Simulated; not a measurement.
**C2HF3O2: single points with varied inputs**

Aim: run C2HF3O2 under a spread of inputs, and see what each costs and gives.

Method: the settings change from run to run; program: unnamed code, Gaussian basis.

### 1 The molecule

The structure was relaxed beforehand with PBE0-D4 in a triple-zeta def2 set.

SMILES `O=C(O)C(F)(F)F`, 8 atoms, charge 0, spin multiplicity 1.

Atoms are counted from 1 here; the program's logs count them from 0.

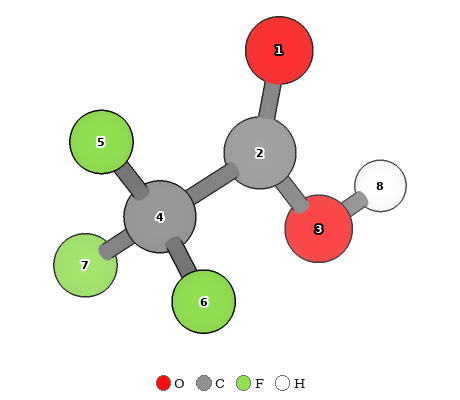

The geometry (oxygen red, carbon grey, fluorine green, hydrogen white); atoms are numbered from 1 in the order of the file.

### 2 SVWN5/cc-pVTZ-DK

Set apart from the defaults: charge +1, multiplicity 2, density fitting with cc-pVTZ-jkfit.

File in.yaml:

```yaml
crystal:
  periodic: [false, false, false]
  atoms:
    - {symbol: O, position_ang: [1.712792, -0.317376, 0.222682]}
    - {symbol: C, position_ang: [0.522835, -0.357105, 0.207682]}
    - {symbol: O, position_ang: [-0.242429, -1.311405, 0.723553]}
    - {symbol: C, position_ang: [-0.359459, 0.734348, -0.438366]}
    - {symbol: F, position_ang: [0.394226, 1.690421, -0.948593]}
    - {symbol: F, position_ang: [-1.173108, 1.269724, 0.470766]}
    - {symbol: F, position_ang: [-1.103654, 0.210443, -1.411584]}
    - {symbol: H, position_ang: [0.340998, -1.976051, 1.117960]}
basis:
  gaussian: {orbitals: cc-pVTZ-DK, fitting: {mean_field: cc-pVTZ-jkfit}}
total_charge: 1
magnetization: {spin_polarized: true, initial_magnetization: 1}
hamiltonian: {xc: {name: SVWN5}}
output: {forces: true}
```

Command:

```console
> dft run in.yaml --threads 4 --pin off --events-out ev --progress --plain --max-ram 10444MiB
```

The log of the run:

```text
Functional definition: SVWN5
  name "SVWN5"
  cite "Dirac, Proc. Camb. Phil. Soc. 26, 376 (1930) doi:10.1017/S0305004100016108"
  cite "Slater, Phys. Rev. 81, 385 (1951) doi:10.1103/PhysRev.81.385"
  cite "Vosko, Wilk & Nusair, Can. J. Phys. 58, 1200 (1980) doi:10.1139/p80-159"
  exchange = slater_x
  correlation = vwn5_c
583 factors; integrals over basis functions are off by at most 8.3e-1 eV
mean field evaluation 1: about -14233.2154 eV, gradient 5.7e1 eV
mean field evaluation 2: about -14204.0052 eV, gradient 1.1e2 eV
mean field evaluation 4: about -14239.4286 eV, gradient 2.3e1 eV
mean field evaluation 8: about -14241.5797 eV, gradient 6.5e-1 eV
mean field evaluation 16: about -14241.5824 eV, gradient 1.0e-3 eV
mean field evaluation 32: about -14240.5170 eV, gradient 4.1e0 eV
mean field -14241.58235756 eV, -523.3684983492 hartree, gradient 2.1e-5 eV, S^2 0.752291; 4 other end points of the search recorded, 0 dependent functions left out
the calculation of the forces begins
reference -14241.58237689 eV, -523.3684990596 hartree; 28, 27 occupied and 196, 197 virtual orbitals, 583 factors
Total energy: -14241.58237689 eV, -523.3684990596 hartree
Relativity: scalar
Atom 0 at     1.712792    -0.317376     0.222682 Å, force     0.793313     0.409279    -0.206791 eV/Å
Atom 1 at     0.522835    -0.357105     0.207682 Å, force    -1.638248    -2.253156     1.222800 eV/Å
Atom 2 at    -0.242429    -1.311405     0.723553 Å, force     0.463756     1.863607    -1.039127 eV/Å
Atom 3 at    -0.359459     0.734348    -0.438366 Å, force    -1.919451     3.472867    -2.028842 eV/Å
Atom 4 at     0.394226     1.690421    -0.948593 Å, force     0.037221    -0.858161     0.485251 eV/Å
Atom 5 at    -1.173108     1.269724     0.470766 Å, force     0.933727    -1.038555     0.005095 eV/Å
Atom 6 at    -1.103654     0.210443    -1.411584 Å, force     0.898300    -0.513593     0.936048 eV/Å
Atom 7 at     0.340998    -1.976051     1.117960 Å, force     0.431382    -1.082289     0.625566 eV/Å
Dipole moment:     0.375508    -0.792762     0.460857 e Å
```

It took 2.9 s on 4 threads of Arm Neoverse V2, shared host.

Largest force 4.457 eV/Å, ⟨S²⟩ 0.752.

### 3 wB97X-V/def2-SVPD

This run has density fitting with def2-universal-jkfit, high accuracy, the search for lower states set to off.

Edit in.yaml of step 2 so:

```diff
@@ -12,6 +12,5 @@
 basis:
-  gaussian: {orbitals: cc-pVTZ-DK, fitting: {mean_field: cc-pVTZ-jkfit}}
-total_charge: 1
-magnetization: {spin_polarized: true, initial_magnetization: 1}
-hamiltonian: {xc: {name: SVWN5}}
-output: {forces: true}
+  gaussian: {orbitals: def2-SVPD, fitting: {mean_field: def2-universal-jkfit}}
+hamiltonian: {xc: {name: wB97X-V}}
+accuracy: high
+scf: {lower_state_search: off}
```

The command is unchanged.

The log of the run:

```text
Functional definition: wB97X-V
  name "wB97X-V"
  cite "Mardirossian & Head-Gordon, Phys. Chem. Chem. Phys. 16, 9904 (2014) doi:10.1039/C3CP54374A"
  cite "Becke, J. Chem. Phys. 107, 8554 (1997) doi:10.1063/1.475007"
  cite "Vydrov & Van Voorhis, J. Chem. Phys. 133, 244103 (2010) doi:10.1063/1.3521275"
  parameter omega = 0.3/bohr
  parameter cx = 0.167
  parameter cx1 = 0.603
  parameter cx2 = 1.194
  parameter css0 = 0.556
  parameter css1 = -0.257
  parameter cos0 = 1.219
  parameter cos1 = -1.850
  parameter b = 6.0
  parameter c = 0.01
  exchange = spin_sum(e_x_unif_sr(omega)*poly(b97_u_x, 1 - cx, cx1, cx2)) + cx*exact_x_sr(omega) + exact_x_lr(omega)
  correlation = spin_sum(e_c_pw_same_spin*poly(b97_u_same, css0, css1))
      + integral(e_c_pw_opposite_spin*poly(b97_u_opposite, cos0, cos1)) + vv10(b, c)
these checks for a lower state are left out or cut short: stability, starts, cluster_reference, orbital_swaps, neighbouring_geometries, increment
553 factors; integrals over basis functions are off by at most 1.7e-1 eV
553 factors; integrals over basis functions are off by at most 2.0e-5 eV
mean field evaluation 1: about -14313.3454 eV, gradient 6.6e1 eV
mean field evaluation 2: about -14310.9458 eV, gradient 8.0e1 eV
mean field evaluation 4: about -14320.6665 eV, gradient 4.0e0 eV
mean field evaluation 8: about -14320.6966 eV, gradient 5.6e-2 eV
mean field evaluation 16: about -14320.6967 eV, gradient 1.9e-5 eV
mean field -14320.69666393 eV, -526.2758954826 hartree, gradient 7.0e-8 eV, S^2 0.000000; 0 other end points of the search recorded, 0 dependent functions left out
reference -14320.69666374 eV, -526.2758954756 hartree; 28, 28 occupied and 135, 135 virtual orbitals, 553 factors
Total energy: -14320.69666374 eV, -526.2758954756 hartree
Checks for a lower state left out: stability, starts, cluster_reference, orbital_swaps, neighbouring_geometries, increment
```

Wall time 8.5 s (4 threads of Arm Neoverse V2, shared host).

### 4 B2GP-PLYP/def2-mTZVP

This run has high accuracy.

Edit in.yaml of step 3 so:

```diff
@@ -12,5 +12,5 @@
 basis:
-  gaussian: {orbitals: def2-SVPD, fitting: {mean_field: def2-universal-jkfit}}
-hamiltonian: {xc: {name: wB97X-V}}
+  gaussian: {orbitals: def2-mTZVP}
+hamiltonian: {xc: {name: B2GP-PLYP}}
 accuracy: high
-scf: {lower_state_search: off}
+output: {forces: true}
```

The command is unchanged.

The log of the run:

```text
Functional definition: B2GP-PLYP
  name "B2GP-PLYP"
  cite "Karton, Tarnopolsky, Lamère, Schatz & Martin, J. Phys. Chem. A 112, 12868 (2008) doi:10.1021/jp801805p"
  cite "Becke, Phys. Rev. A 38, 3098 (1988) doi:10.1103/PhysRevA.38.3098"
  cite "Lee, Yang & Parr, Phys. Rev. B 37, 785 (1988) doi:10.1103/PhysRevB.37.785"
  parameter a = 0.65
  parameter c = 0.36
  exchange = (1 - a)*b88_x + a*exact_x
  correlation = (1 - c)*lyp_c + c*(mp2_os + mp2_ss)
2903 factors; integrals over basis functions are off by at most 6.6e-9 eV
mean field evaluation 1: about -14307.0450 eV, gradient 6.1e1 eV
mean field evaluation 2: about -14307.1069 eV, gradient 6.1e1 eV
mean field evaluation 4: about -14312.8180 eV, gradient 6.8e0 eV
mean field evaluation 8: about -14312.9123 eV, gradient 6.1e-1 eV
mean field evaluation 16: about -14312.9135 eV, gradient 4.6e-4 eV
mean field -14312.91351933 eV, -525.9898701941 hartree, gradient 5.5e-8 eV, S^2 0.000000; 0 other end points of the search recorded, 0 dependent functions left out
7 core orbitals not correlated: weight in the atoms' cores, before any rotation towards them, 1.000 or more for the frozen orbitals, at most 0.000 for the correlated occupied ones
reference -14312.91353558 eV, -525.9898707914 hartree; 21, 21 occupied and 118, 118 virtual orbitals, 2903 factors
second order -38.60837528 eV of doubles, -0.00000000 eV of singles
the calculation of the forces begins
Total energy: -14326.81255068 eV, -526.5006501753 hartree
Atom 0 at     1.712792    -0.317376     0.222682 Å, force     0.851164     0.057407    -0.005477 eV/Å
Atom 1 at     0.522835    -0.357105     0.207682 Å, force    -0.530317     0.238133    -0.150673 eV/Å
Atom 2 at    -0.242429    -1.311405     0.723553 Å, force    -0.395312    -0.158406     0.077125 eV/Å
Atom 3 at    -0.359459     0.734348    -0.438366 Å, force     0.211776    -0.328348     0.191660 eV/Å
Atom 4 at     0.394226     1.690421    -0.948593 Å, force     0.251159     0.326952    -0.174785 eV/Å
Atom 5 at    -1.173108     1.269724     0.470766 Å, force    -0.257814     0.173400     0.285153 eV/Å
Atom 6 at    -1.103654     0.210443    -1.411584 Å, force    -0.236052    -0.161367    -0.309534 eV/Å
Atom 7 at     0.340998    -1.976051     1.117960 Å, force     0.105395    -0.147770     0.086529 eV/Å
Dipole moment:    -0.053431    -0.408687     0.229989 e Å
```

It took 17 s on 4 threads of Arm Neoverse V2, shared host; peak memory 0.76 GiB.

Largest force 0.853 eV/Å, dipole 2.27 D.

### 5 revPBE0/aug-cc-pVDZ

This run has relativity set to none, high accuracy.

Edit in.yaml of step 4 so:

```diff
@@ -12,4 +12,4 @@
 basis:
-  gaussian: {orbitals: def2-mTZVP}
-hamiltonian: {xc: {name: B2GP-PLYP}}
+  gaussian: {orbitals: aug-cc-pVDZ}
+hamiltonian: {xc: {name: revPBE0}, pseudopotentials: {relativity: none}}
 accuracy: high
```

Launched as before.

The log of the run:

```text
Functional definition: revPBE0
  name "revPBE0"
  cite "Zhang & Yang, Phys. Rev. Lett. 80, 890 (1998) doi:10.1103/PhysRevLett.80.890"
  cite "Adamo & Barone, J. Chem. Phys. 110, 6158 (1999) doi:10.1063/1.478522"
  cite "Perdew, Burke & Ernzerhof, Phys. Rev. Lett. 77, 3865 (1996) doi:10.1103/PhysRevLett.77.3865"
  parameter a = 0.25
  parameter kappa = 1.245
  parameter beta = 0.06672455060314922
  exchange = (1 - a)*pbe_x(kappa = kappa, mu = beta*pi^2/3) + a*exact_x
  correlation = pbe_c(beta = beta)
3473 factors; integrals over basis functions are off by at most 2.8e-9 eV
mean field evaluation 1: about -14324.2443 eV, gradient 6.0e1 eV
mean field evaluation 2: about -14317.1822 eV, gradient 8.8e1 eV
mean field evaluation 4: about -14329.8205 eV, gradient 4.9e0 eV
mean field evaluation 8: about -14330.1182 eV, gradient 9.9e-1 eV
mean field evaluation 16: about -14330.1199 eV, gradient 1.9e-4 eV
mean field -14330.11985563 eV, -526.6221913904 hartree, gradient 9.2e-9 eV, S^2 0.000000; 0 other end points of the search recorded, 0 dependent functions left out
the calculation of the forces begins
reference -14330.11986066 eV, -526.6221915752 hartree; 28, 28 occupied and 142, 142 virtual orbitals, 3473 factors
Total energy: -14330.11986066 eV, -526.6221915752 hartree
Atom 0 at     1.712792    -0.317376     0.222682 Å, force     0.918080     0.023774     0.015613 eV/Å
Atom 1 at     0.522835    -0.357105     0.207682 Å, force    -0.508936     0.182661    -0.118469 eV/Å
Atom 2 at    -0.242429    -1.311405     0.723553 Å, force    -0.303638    -0.349787     0.188160 eV/Å
Atom 3 at    -0.359459     0.734348    -0.438366 Å, force     0.278843    -0.344187     0.203282 eV/Å
Atom 4 at     0.394226     1.690421    -0.948593 Å, force     0.374440     0.489599    -0.261841 eV/Å
Atom 5 at    -1.173108     1.269724     0.470766 Å, force    -0.405101     0.268013     0.446805 eV/Å
Atom 6 at    -1.103654     0.210443    -1.411584 Å, force    -0.370911    -0.255138    -0.482106 eV/Å
Atom 7 at     0.340998    -1.976051     1.117960 Å, force     0.017222    -0.014934     0.008555 eV/Å
Dipole moment:    -0.082890    -0.391858     0.219470 e Å
```

Run time: 8.5 s. Hardware: 4 threads of Arm Neoverse V2, shared host; peak memory 0.97 GiB.

Largest force 0.919 eV/Å, dipole 2.19 D.

[end of part 1 of 2]
